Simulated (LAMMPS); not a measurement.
System: Co, space group P6_3/mmc (No. 194).

Starting cell:
```yaml
crystal:
  lattice:
    - [2.47056, 0.00000, 0.00000]
    - [-1.23528, 2.13957, 0.00000]
    - [0.00000, 0.00000, 8.08823]
  atoms:
    - { symbol: Co, position: [0.66667, 0.33333, 0.75000] }
    - { symbol: Co, position: [0.00000, 0.00000, 0.50000] }
    - { symbol: Co, position: [0.33333, 0.66667, 0.25000] }
    - { symbol: Co, position: [0.00000, 0.00000, 0.00000] }
```

Computed with LAMMPS 22 Jul 2025 update 4: interatomic potential or force field; energies at scaled volumes of the given cell, shape and fractions fixed unless a setting frees them, counted from the fit's minimum, third-order Birch-Murnaghan fit.

method 2NN MEAM; potentials MoCoNiVFeAlCr_2nn.meam.

Describe the result: the energy and pressure against volume. The volume takes the values 10.05, 10.26, 10.47, 10.69, 10.90, 11.12, 11.33 Å³/atom.

A third-order Birch–Murnaghan fit gives V0 = 11.05 Å³/atom, B0 = 195 GPa and B′ = 4.4. The energy is 66.30 meV/atom at volume 10.05 Å³/atom and 3.98 meV/atom at 11.33 Å³/atom; the lowest computed point is at volume 11.12 Å³/atom (0.21 meV/atom). The pressure falls from 22.99 GPa at volume 10.05 Å³/atom to −4.53 GPa at 11.33 Å³/atom, and changes sign near 11.06 Å³/atom.

```tsv
volume (Å³/atom)	energy (meV/atom)	pressure (GPa)
10.05	66.30	22.99
10.26	39.62	17.11
10.47	20.38	11.82
10.69	7.83	7.07
10.90	1.31	2.79
11.12	0.21	-1.07
11.33	3.98	-4.53
```

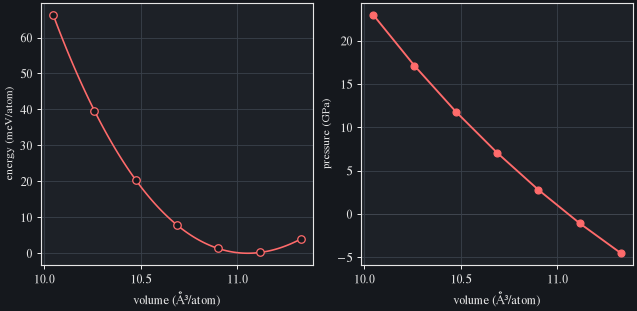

Note: shape and atomic fractions are frozen while scaling, which makes layered, chain and framework solids too stiff.

Run time: the LAMMPS run behind this needed 0.28 s (wall time) on one thread of Intel Xeon Platinum 8259CL (Skylake/Cascade Lake). The command was `lmp -in in.lammps -log none -nocite`. The host was shared, so the time is rough.
